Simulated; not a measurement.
# V_N in Li9S3N (Pm-3m), charge +3

Wanted: the geometry of V_N at charge +3 in Li9S3N (Pm-3m), and the states that it brings. We take a cell of 104 host atoms with 1 N taken out.

Calculated with an electronic-structure code; plane-wave PAW DFT, PBEsol; relaxation and single points of a defect supercell at fixed charge in a uniform background.

### 1. Set-up

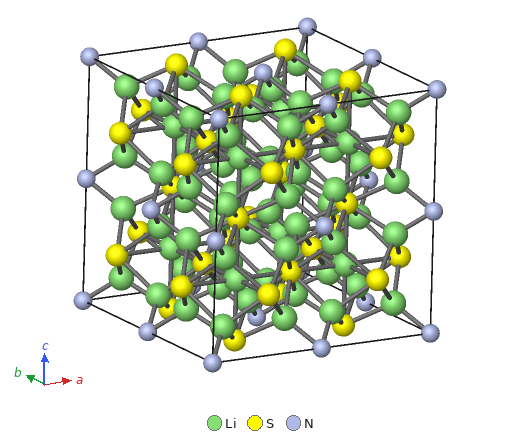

Start, viewed slightly off an axis; lithium green, sulfur yellow, nitrogen light blue. Some periodic images of atoms are drawn too.

The cell holds 103 atoms: 72 Li, 24 S and 7 N. Cell: a = 10.909 Å, b = 10.909 Å, c = 10.909 Å, α = 90.0°, β = 90.0°, γ = 90.0°. It derives from Li9S3N (space group Pm-3m). Nearest the centre at fractional (0.500, 0.500, 0.500): Li60 at 2.05 Å, Li3 at 2.05 Å, Li19 at 2.05 Å, Li44 at 2.05 Å, Li93 at 2.05 Å, Li87 at 2.05 Å, Li27 at 2.05 Å, Li69 at 2.05 Å. The cell carries charge +3.

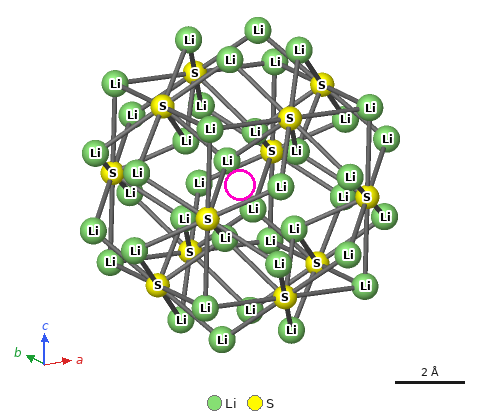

The atoms within 5 Å of the centre. A ring marks the centre wherever it is empty.

Screening for the image-charge correction: ε∞ = 4.54, ε0 = 11.18, from a response run on this crystal (DFPT, PBEsol) at that run's own cell.

The cell's shortest repeat is 10.9 Å.

### 2. Relaxation, PBEsol

Each atom starts 0.05 Å or so off its site in a random direction: a symmetric start keeps its symmetry, and would miss off-centre moves and Jahn–Teller distortions. Forces are taken at one point at (¼, ¼, ¼). The cell holds 3 electrons fewer than the neutral one, with a uniform background that keeps it neutral on the whole.

A first try with fixed occupations did not converge (100 cycles in all, 40 s). This run has a Fermi–Dirac width of 0.01 eV.

The input, qp3.relax_smeared/input.yaml:

```yaml
crystal:
  lattice:
    - [10.90945604, 0.0, 0.0]
    - [0.0, 10.90945604, 0.0]
    - [0.0, 0.0, 10.90945604]
  atoms:
    - { symbol: Li, position: [0.39151863, 0.10848137, 0.39151863] }
    - { symbol: Li, position: [0.10848137, 0.10848137, 0.10848137] }
    - { symbol: Li, position: [0.39151863, 0.39151863, 0.39151863] }
    - { symbol: Li, position: [0.10848137, 0.39151863, 0.10848137] }
    - { symbol: Li, position: [0.39151863, 0.10848137, 0.10848137] }
    - { symbol: Li, position: [0.39151863, 0.39151863, 0.10848137] }
    - { symbol: Li, position: [0.25, 0.25, 0.25] }
    - { symbol: Li, position: [0.10848137, 0.39151863, 0.39151863] }
    - { symbol: Li, position: [0.10848137, 0.10848137, 0.39151863] }
    - { symbol: S, position: [0.25, 0.25, 0.0] }
    - { symbol: S, position: [0.0, 0.25, 0.25] }
    - { symbol: S, position: [0.25, 0.0, 0.25] }
    - { symbol: "N", position: [0.0, 0.0, 0.0] }
    - { symbol: Li, position: [0.39151863, 0.10848137, 0.89151863] }
    - { symbol: Li, position: [0.10848137, 0.10848137, 0.60848137] }
    - { symbol: Li, position: [0.39151863, 0.39151863, 0.89151863] }
    - { symbol: Li, position: [0.10848137, 0.39151863, 0.60848137] }
    - { symbol: Li, position: [0.39151863, 0.10848137, 0.60848137] }
    - { symbol: Li, position: [0.39151863, 0.39151863, 0.60848137] }
    - { symbol: Li, position: [0.25, 0.25, 0.75] }
    - { symbol: Li, position: [0.10848137, 0.39151863, 0.89151863] }
    - { symbol: Li, position: [0.10848137, 0.10848137, 0.89151863] }
    - { symbol: S, position: [0.25, 0.25, 0.5] }
    - { symbol: S, position: [0.0, 0.25, 0.75] }
    - { symbol: S, position: [0.25, 0.0, 0.75] }
    - { symbol: "N", position: [0.0, 0.0, 0.5] }
    - { symbol: Li, position: [0.39151863, 0.60848137, 0.39151863] }
    - { symbol: Li, position: [0.10848137, 0.60848137, 0.10848137] }
    - { symbol: Li, position: [0.39151863, 0.89151863, 0.39151863] }
    - { symbol: Li, position: [0.10848137, 0.89151863, 0.10848137] }
    - { symbol: Li, position: [0.39151863, 0.60848137, 0.10848137] }
    - { symbol: Li, position: [0.39151863, 0.89151863, 0.10848137] }
    - { symbol: Li, position: [0.25, 0.75, 0.25] }
    - { symbol: Li, position: [0.10848137, 0.89151863, 0.39151863] }
    - { symbol: Li, position: [0.10848137, 0.60848137, 0.39151863] }
    - { symbol: S, position: [0.25, 0.75, 0.0] }
    - { symbol: S, position: [0.0, 0.75, 0.25] }
    - { symbol: S, position: [0.25, 0.5, 0.25] }
    - { symbol: "N", position: [0.0, 0.5, 0.0] }
    - { symbol: Li, position: [0.39151863, 0.60848137, 0.89151863] }
    - { symbol: Li, position: [0.10848137, 0.60848137, 0.60848137] }
    - { symbol: Li, position: [0.39151863, 0.89151863, 0.89151863] }
    - { symbol: Li, position: [0.10848137, 0.89151863, 0.60848137] }
    - { symbol: Li, position: [0.39151863, 0.60848137, 0.60848137] }
    - { symbol: Li, position: [0.39151863, 0.89151863, 0.60848137] }
    - { symbol: Li, position: [0.25, 0.75, 0.75] }
    - { symbol: Li, position: [0.10848137, 0.89151863, 0.89151863] }
    - { symbol: Li, position: [0.10848137, 0.60848137, 0.89151863] }
    - { symbol: S, position: [0.25, 0.75, 0.5] }
    - { symbol: S, position: [0.0, 0.75, 0.75] }
    - { symbol: S, position: [0.25, 0.5, 0.75] }
    - { symbol: "N", position: [0.0, 0.5, 0.5] }
    - { symbol: Li, position: [0.89151863, 0.10848137, 0.39151863] }
    - { symbol: Li, position: [0.60848137, 0.10848137, 0.10848137] }
    - { symbol: Li, position: [0.89151863, 0.39151863, 0.39151863] }
    - { symbol: Li, position: [0.60848137, 0.39151863, 0.10848137] }
    - { symbol: Li, position: [0.89151863, 0.10848137, 0.10848137] }
    - { symbol: Li, position: [0.89151863, 0.39151863, 0.10848137] }
    - { symbol: Li, position: [0.75, 0.25, 0.25] }
    - { symbol: Li, position: [0.60848137, 0.39151863, 0.39151863] }
    - { symbol: Li, position: [0.60848137, 0.10848137, 0.39151863] }
    - { symbol: S, position: [0.75, 0.25, 0.0] }
    - { symbol: S, position: [0.5, 0.25, 0.25] }
    - { symbol: S, position: [0.75, 0.0, 0.25] }
    - { symbol: "N", position: [0.5, 0.0, 0.0] }
    - { symbol: Li, position: [0.89151863, 0.10848137, 0.89151863] }
    - { symbol: Li, position: [0.60848137, 0.10848137, 0.60848137] }
    - { symbol: Li, position: [0.89151863, 0.39151863, 0.89151863] }
    - { symbol: Li, position: [0.60848137, 0.39151863, 0.60848137] }
    - { symbol: Li, position: [0.89151863, 0.10848137, 0.60848137] }
    - { symbol: Li, position: [0.89151863, 0.39151863, 0.60848137] }
    - { symbol: Li, position: [0.75, 0.25, 0.75] }
    - { symbol: Li, position: [0.60848137, 0.39151863, 0.89151863] }
    - { symbol: Li, position: [0.60848137, 0.10848137, 0.89151863] }
    - { symbol: S, position: [0.75, 0.25, 0.5] }
    - { symbol: S, position: [0.5, 0.25, 0.75] }
    - { symbol: S, position: [0.75, 0.0, 0.75] }
    - { symbol: "N", position: [0.5, 0.0, 0.5] }
    - { symbol: Li, position: [0.89151863, 0.60848137, 0.39151863] }
    - { symbol: Li, position: [0.60848137, 0.60848137, 0.10848137] }
    - { symbol: Li, position: [0.89151863, 0.89151863, 0.39151863] }
    - { symbol: Li, position: [0.60848137, 0.89151863, 0.10848137] }
    - { symbol: Li, position: [0.89151863, 0.60848137, 0.10848137] }
    - { symbol: Li, position: [0.89151863, 0.89151863, 0.10848137] }
    - { symbol: Li, position: [0.75, 0.75, 0.25] }
    - { symbol: Li, position: [0.60848137, 0.89151863, 0.39151863] }
    - { symbol: Li, position: [0.60848137, 0.60848137, 0.39151863] }
    - { symbol: S, position: [0.75, 0.75, 0.0] }
    - { symbol: S, position: [0.5, 0.75, 0.25] }
    - { symbol: S, position: [0.75, 0.5, 0.25] }
    - { symbol: "N", position: [0.5, 0.5, 0.0] }
    - { symbol: Li, position: [0.89151863, 0.60848137, 0.89151863] }
    - { symbol: Li, position: [0.60848137, 0.60848137, 0.60848137] }
    - { symbol: Li, position: [0.89151863, 0.89151863, 0.89151863] }
    - { symbol: Li, position: [0.60848137, 0.89151863, 0.60848137] }
    - { symbol: Li, position: [0.89151863, 0.60848137, 0.60848137] }
    - { symbol: Li, position: [0.89151863, 0.89151863, 0.60848137] }
    - { symbol: Li, position: [0.75, 0.75, 0.75] }
    - { symbol: Li, position: [0.60848137, 0.89151863, 0.89151863] }
    - { symbol: Li, position: [0.60848137, 0.60848137, 0.89151863] }
    - { symbol: S, position: [0.75, 0.75, 0.5] }
    - { symbol: S, position: [0.5, 0.75, 0.75] }
    - { symbol: S, position: [0.75, 0.5, 0.75] }
  host:
    repeats: [2, 2, 2]
    atoms:
      - { symbol: Li, position: [0.78303726, 0.21696274, 0.78303726] }
      - { symbol: Li, position: [0.21696274, 0.21696274, 0.21696274] }
      # ... 11 more atoms of the perfect host
total_charge: 3
basis:
  ecutwfc: 420
  xc_grid: 2
hamiltonian:
  xc: pbesol
kpoints:
  mp_grid: { grid: [1, 1, 1], shift: [0.25, 0.25, 0.25] }
scf:
  occupations: { method: fermi_dirac, width: 0.01 }
  max_iter: 100
output:
  forces: true
  charged_corrections:
    epsilon: 4.54
    static_epsilon: 11.18
    defect_position: [0.5, 0.5, 0.5]
relax:
  f_tol: 0.02
  max_steps: 80
  random_displacement: { amplitude: 0.05, seed: 5074 }
checkpoint:
  write: "../qp3.relax_smeared.run"
  compress: false
  write_wavefunctions: true
  write_every: 100000
```

Launch:

```console
$ dft run input.yaml --threads 4 --pin off --max-ram 7536MiB --backend cpu --events-out ev --progress --plain --runs-dir out
```

Numbers of over 12 decimals in the logs are rounded to 6 here.

The log of the run:

```text
[... repeated set-up lines and file paths are left out, and long positions are rounded to six places ...]
Engine: dft, x86_64-unknown-linux-gnu
Pseudopotentials: kind: paw
Pseudopotential: Li, paw, valence charge 3, recommended cutoff 420 eV (normal), Li.paw
Pseudopotential: S, paw, valence charge 6, recommended cutoff 420 eV (normal), S.paw
Pseudopotential: N, paw, valence charge 5, recommended cutoff 420 eV (normal), N.paw
Functional definition: PBEsol
  exchange = pbesol_x
  correlation = pbesol_c
Crystal: 103 atoms, lattice volume = 1298.402 Å³
Basis set: ecut = 420 eV, 25413 PW (Γ), exchange–correlation on 150×150×150 points (8 copies of the dense FFT grid, shifted against one another)
Bands: 299, of which v1, the nominal top of the filled ones, is band 196 counted from 1 (195 counted from 0)
Symmetry: 1 space group operations
k-points: 1
Non-local potential: Li, projectors of the file, l = 0: 3, l = 1: 2, l = 2: 1
Non-local potential: S, projectors of the file, l = 0: 2, l = 1: 2, l = 2: 2
Non-local potential: N, projectors of the file, l = 0: 2, l = 1: 2, l = 2: 1
PAW form: soft (Blöchl's): semilocal exchange-correlation on the pseudo side does not see the compensation charge
PAW frozen core: S, regenerated for the run's functional, and the local potential with it (the file was generated under x = pbe(κ = 0.804, μ = 0.219515), c = pbe(β = 0.066725))
PAW frozen core: N, regenerated for the run's functional, and the local potential with it (the file was generated under x = pbe(κ = 0.804, μ = 0.219515), c = pbe(β = 0.066725))
PAW one-centre angular grid: Li, 110 points (default); XC on 64 Gauss nodes
PAW one-centre angular grid: S, 110 points (default); XC on 64 Gauss nodes
PAW one-centre angular grid: N, 110 points (default); XC on 64 Gauss nodes
Initial density: superposition of atomic densities (neutral atoms scaled as one to the charged cell's electrons: chi_scale 0, normalization atom), corrected by the library's trained network
Initial wavefunctions: pseudopotential atomic-orbital guess
Functional: x = pbesol(κ = 0.804, μ = 0.123457), c = pbesol(β = 0.046)
SCF iter   1: F=—  HF=-38622.546401 eV  |F-HF|=—  |Δ(HF+E_count)|=         —  Δρ=1.02e-2  dr2=1.02e1  ethr=1.77e-3  ⟨swp⟩=6.0  Hψ=1281  notcnv=0  defer=77
preconditioner: auto → Resta (q_TF=auto, 2.235 Å⁻¹)  ε∞=3.5  [insulator: Δε(μ)=0.254 eV  Ē_g=10.286 eV  σ=0.010 eV  W_gap=1.00  n_scr=250 (ndim 8)  ℏωp=16.2 eV  f_vac=0.000  D(μ)=0.00/eV (n_scr^D=0)  ε∞_Penn≈3.5]
SCF iter   2: F=—  HF=-38622.347950 eV  |F-HF|=—  |Δ(HF+E_count)|=   1.98e-1  Δρ=1.73e-2  dr2=1.18e1  ethr=1.77e-3  ⟨swp⟩=2.0  Hψ=371  notcnv=0  defer=93
SCF iter   3: F=—  HF=-38622.090224 eV  |F-HF|=—  |Δ(HF+E_count)|=   2.58e-1  Δρ=1.59e-2  dr2=8.08e0  ethr=1.77e-3  ⟨swp⟩=1.0  Hψ=344  notcnv=0  defer=90
SCF iter   4: F=—  HF=-38621.856412 eV  |F-HF|=—  |Δ(HF+E_count)|=   2.34e-1  Δρ=7.14e-3  dr2=1.78e0  ethr=1.77e-3  ⟨swp⟩=1.0  Hψ=202  notcnv=0  defer=90
SCF iter   5: F=—  HF=-38621.749608 eV  |F-HF|=—  |Δ(HF+E_count)|=   1.07e-1  Δρ=3.73e-3  dr2=4.97e-1  ethr=4.53e-4  ⟨swp⟩=1.0  Hψ=202  notcnv=0  defer=97
SCF iter   6: F=—  HF=-38621.708232 eV  |F-HF|=—  |Δ(HF+E_count)|=   4.14e-2  Δρ=1.17e-2  dr2=3.67e0  ethr=1.27e-4  ⟨swp⟩=2.0  Hψ=444  notcnv=0  defer=97  recentre
SCF iter   7: F=—  HF=-38621.653683 eV  |F-HF|=—  |Δ(HF+E_count)|=   5.45e-2  Δρ=1.67e-3  dr2=6.12e-2  ethr=1.27e-4  ⟨swp⟩=2.0  Hψ=291  notcnv=0  defer=97
SCF iter   8: F=—  HF=-38621.759896 eV  |F-HF|=—  |Δ(HF+E_count)|=   1.06e-1  Δρ=8.47e-3  dr2=5.72e0  ethr=1.56e-5  ⟨swp⟩=3.0  Hψ=307  notcnv=0  defer=97  recentre
SCF iter   9: F=—  HF=-38621.671399 eV  |F-HF|=—  |Δ(HF+E_count)|=   8.85e-2  Δρ=2.16e-3  dr2=1.92e-1  ethr=1.56e-5  ⟨swp⟩=3.0  Hψ=407  notcnv=0  defer=97
SCF iter  10: F=—  HF=-38621.650176 eV  |F-HF|=—  |Δ(HF+E_count)|=   2.12e-2  Δρ=1.31e-3  dr2=7.34e-2  ethr=1.56e-5  ⟨swp⟩=2.0  Hψ=229  notcnv=0  defer=97
SCF iter  11: F=—  HF=-38621.645519 eV  |F-HF|=—  |Δ(HF+E_count)|=   4.66e-3  Δρ=8.35e-4  dr2=4.22e-2  ethr=1.56e-5  ⟨swp⟩=1.0  Hψ=344  notcnv=0  defer=97
SCF iter  12: F=—  HF=-38621.644299 eV  |F-HF|=—  |Δ(HF+E_count)|=   1.22e-3  Δρ=7.29e-4  dr2=3.50e-2  ethr=1.08e-5  ⟨swp⟩=1.0  Hψ=202  notcnv=0  defer=97
SCF iter  13: F=—  HF=-38621.642972 eV  |F-HF|=—  |Δ(HF+E_count)|=   1.33e-3  Δρ=5.84e-4  dr2=2.20e-2  ethr=8.94e-6  ⟨swp⟩=1.0  Hψ=202  notcnv=0  defer=97
SCF iter  14: F=—  HF=-38621.643080 eV  |F-HF|=—  |Δ(HF+E_count)|=   1.08e-4  Δρ=5.18e-4  dr2=2.11e-2  ethr=5.61e-6  ⟨swp⟩=1.0  Hψ=202  notcnv=0  defer=97
SCF iter  15: F=—  HF=-38621.641751 eV  |F-HF|=—  |Δ(HF+E_count)|=   1.33e-3  Δρ=1.80e-4  dr2=8.68e-4  ethr=5.39e-6  ⟨swp⟩=2.0  Hψ=203  notcnv=0  defer=97
SCF iter  16: F=—  HF=-38621.640577 eV  |F-HF|=—  |Δ(HF+E_count)|=   1.17e-3  Δρ=1.94e-4  dr2=1.51e-3  ethr=2.21e-7  ⟨swp⟩=2.0  Hψ=295  notcnv=0  defer=97
SCF iter  17: F=—  HF=-38621.640602 eV  |F-HF|=—  |Δ(HF+E_count)|=   2.60e-5  Δρ=1.93e-4  dr2=1.97e-3  ethr=2.21e-7  ⟨swp⟩=2.0  Hψ=203  notcnv=0  defer=97
SCF iter  18: F=—  HF=-38621.640532 eV  |F-HF|=—  |Δ(HF+E_count)|=   7.02e-5  Δρ=7.37e-5  dr2=2.82e-4  ethr=2.21e-7  ⟨swp⟩=1.0  Hψ=202  notcnv=0  defer=97
SCF iter  19: F=—  HF=-38621.640522 eV  |F-HF|=—  |Δ(HF+E_count)|=   1.04e-5  Δρ=1.93e-5  dr2=1.51e-5  ethr=7.19e-8  ⟨swp⟩=1.0  Hψ=202  notcnv=0  defer=97
SCF iter  20: F=-38621.640521 eV  HF=-38621.640521 eV  |F-HF|=1.37e-7  |Δ(HF+E_count)|=   5.19e-7  Δρ=2.99e-6  dr2=1.85e-7  ethr=2.55e-9  ⟨swp⟩=3.0  Hψ=501  notcnv=0
SCF 1 converged in 20 iterations: F = -38621.640521 eV  dr2 = 1.85e-7
  greatest PAW one-centre occupation: 1.000 electrons in one spin orbital (limit 2), on the Li atom at site 14 (counted from 0), in its partial waves of l = 0
relax step   1: F+E_penalty+E_count = -38621.64052116 eV  Δ(F+E_penalty+E_count) = +0.000e0 eV  max|allowed force component| = 8.981e-1 eV/Å  Δτ_max = 0.0000 Å  (20 SCF iters, dr2 threshold 1.00e-5 eV, accepted)
[...]
relax step   2: F+E_penalty+E_count = -38623.39256406 eV  Δ(F+E_penalty+E_count) = -1.752e0 eV  max|allowed force component| = 4.071e-1 eV/Å  Δτ_max = 0.1973 Å  (23 SCF iters, dr2 threshold 5.04e-5 eV, accepted)
relax step   3: F+E_penalty+E_count = -38624.23548672 eV  Δ(F+E_penalty+E_count) = -8.429e-1 eV  max|allowed force component| = 2.284e-1 eV/Å  Δτ_max = 0.2000 Å  (16 SCF iters, dr2 threshold 1.04e-5 eV, accepted)
relax step   4: F+E_penalty+E_count = -38624.42530272 eV  Δ(F+E_penalty+E_count) = -1.898e-1 eV  max|allowed force component| = 1.695e-1 eV/Å  Δτ_max = 0.1948 Å  (6 SCF iters, dr2 threshold 1.07e-5 eV, accepted)
relax step   5: F+E_penalty+E_count = -38624.48498962 eV  Δ(F+E_penalty+E_count) = -5.969e-2 eV  max|allowed force component| = 1.991e-2 eV/Å  Δτ_max = 0.0696 Å  (6 SCF iters, dr2 threshold 9.05e-6 eV, accepted)
[...]
relax step   6: F+E_penalty+E_count = -38624.48498970 eV  Δ(F+E_penalty+E_count) = -8.292e-8 eV  max|allowed force component| = 1.990e-2 eV/Å  Δτ_max = 0.0000 Å  (6 SCF iters, accepted)
NSCF: frozen V_eff on 1 k-points
the band table was solved once a step of the walk had ended and its energy, with any forces and stress, was formed, with the checks that follow a solve (1294 applications of the Hamiltonian). They found nothing against the state; [...]
SCF converged after 6 iterations
Free energy (F): -38624.484990 eV
Harris-Foulkes:  -38624.484990 eV  (|F-HF|=0.00e0)
Internal energy: -38624.484990 eV  (E = F + TS)
E sigma→0 (E₀):  -38624.484990 eV
Fermi energy:    3.930176 eV
--- Per-component energies (eV) ---
  E_band       = -5952.676829
  E_kinetic    = 5106.249314
  E_local      = -13117.182033  (includes V_loc(G=0)·N_el)
  E_nonlocal   = -1381.361502
  E_hartree    = 4098.765883
  E_xc         = -3519.836710
  E_vxc        = -3664.170808  (∫ρ·V_xc dr)
  E_paw        = -16288.678451  (= ΣΔE_a)
  E_vpaw       = -1093.745664  (= ΣTr[D̂ρ^β])
  E_aug_tail   = 0.002062  (compensation charges beyond the density's cutoff)
  E_ewald      = -13524.127028
  E_core_change = 1.683475  (= ΣΔE_core)
  E_smearing   = -0.000000  (= −TS)
  E_closure    = 0.000000  (closes the sum)
  E_deformation_potential = 41.877336  (in the stress; not in F)
  Σ components = -38624.484990   (vs F -38624.484990, Δ=0.00e0)
--- Forces (eV/Å), atoms counted from 1 ---
  atom   1  Li     0.00546888    -0.00759286     0.00308056
  atom   2  Li     0.00359171    -0.00039356     0.01090483
  atom   3  Li    -0.00691924     0.00074093    -0.00705132
  [... 15 atoms left out ...]
  atom  19  Li     0.00330391    -0.00428257     0.00544725
  [... 7 atoms left out ...]
  atom  27  Li     0.00346182     0.00572985     0.00069325
  [... 16 atoms left out ...]
  atom  44  Li    -0.00978504    -0.00143348    -0.00675589
  [... 6 atoms left out ...]
  atom  51  S      0.01173350    -0.00077644    -0.01096203
  [... 8 atoms left out ...]
  atom  60  Li     0.01075572     0.00327903     0.00088723
  [... 8 atoms left out ...]
  atom  69  Li    -0.00274518    -0.00410135    -0.00187633
  [... 17 atoms left out ...]
  atom  87  Li    -0.00432481     0.00472429    -0.00932505
  [... 5 atoms left out ...]
  atom  93  Li     0.01070029     0.00279805     0.00462801
  [... 9 atoms left out ...]
  atom 103  S     -0.00886024     0.01487724    -0.00576563
  max |Σ_I F_I| component: 4.27e-7 eV/Å
--- Charged-cell corrections in eV (Makov–Payne, q = +3.000 e, ε = 11.180) ---
  F (periodic)     = -38624.484990  (uncorrected; the corrections below are reported, never added to it)
  E_corr1          = +1.507385  (monopole, q²α_M/2εL)
  F Makov-Payne    = -38622.977604  (F + E_corr1; no measured alignment; for a localised charge, not one spread in a band: unchecked)
  no potential alignment in this run, which stands beside a crystal: run the host's input off dft write-host-input, and read the two finished runs by dft place-levels (neither reads a slab, a wire or a sheet, whose cell leaves a vacuum)
--- Band table (eV) ---
  k-point 0: bands = ["-41.4842", "-41.4838", "-41.4829", "-41.4826", [... 291 left out ...] "11.5881", "11.6246", "11.7452", "11.7460"]
--- Relaxed structure (6 steps of the walk, 6 accepted, 0 SCFs on fresh bases) ---
  F+E_penalty+E_count = -38624.48498970 eV   max|allowed force component| = 1.990e-2 eV/Å
  atoms:
    - { symbol: Li, position: [0.390750, 0.107156, 0.391433] }
    - { symbol: Li, position: [0.105582, 0.106182, 0.105964] }
    - { symbol: Li, position: [0.365859, 0.366101, 0.366473] }
    [... 15 atoms left out ...]
    - { symbol: Li, position: [0.366295, 0.366805, 0.633872] }
    [... 7 atoms left out ...]
    - { symbol: Li, position: [0.366124, 0.633710, 0.366596] }
    [... 16 atoms left out ...]
    - { symbol: Li, position: [0.366053, 0.633585, 0.633679] }
    [... 6 atoms left out ...]
    - { symbol: S, position: [0.249591, 0.500141, 0.750248] }
    [... 8 atoms left out ...]
    - { symbol: Li, position: [0.633176, 0.366523, 0.366521] }
    [... 8 atoms left out ...]
    - { symbol: Li, position: [0.633333, 0.366051, 0.633433] }
    [... 17 atoms left out ...]
    - { symbol: Li, position: [0.633187, 0.633443, 0.366496] }
    [... 5 atoms left out ...]
    - { symbol: Li, position: [0.633240, 0.633638, 0.633909] }
    [... 9 atoms left out ...]
    - { symbol: S, position: [0.749779, 0.499832, 0.750118] }
```

Wall time 62 s (4 threads of Intel Xeon 6975P-C (Granite Rapids), shared host); peak memory 2.3 GiB; 3.8 min of CPU time.

(Part 1 of 2 ends here.)

[Logs are printed without paths, hosts, clocks, repeated set-up lines and the standing remarks that a program may print on its own settings, such as how far it seeks lower states.]

[Hosts, paths, dates, database ids (printed as entryN), source tags and the programs' standing remarks are cut or masked in the printed files.]

[A defect's name tells the site on which it was built; relaxed atoms can leave that site.]

[For some hosts the program warned that the k-mesh of the response run may be too coarse for force constants and the static dielectric constant; such warnings are not shown here.]
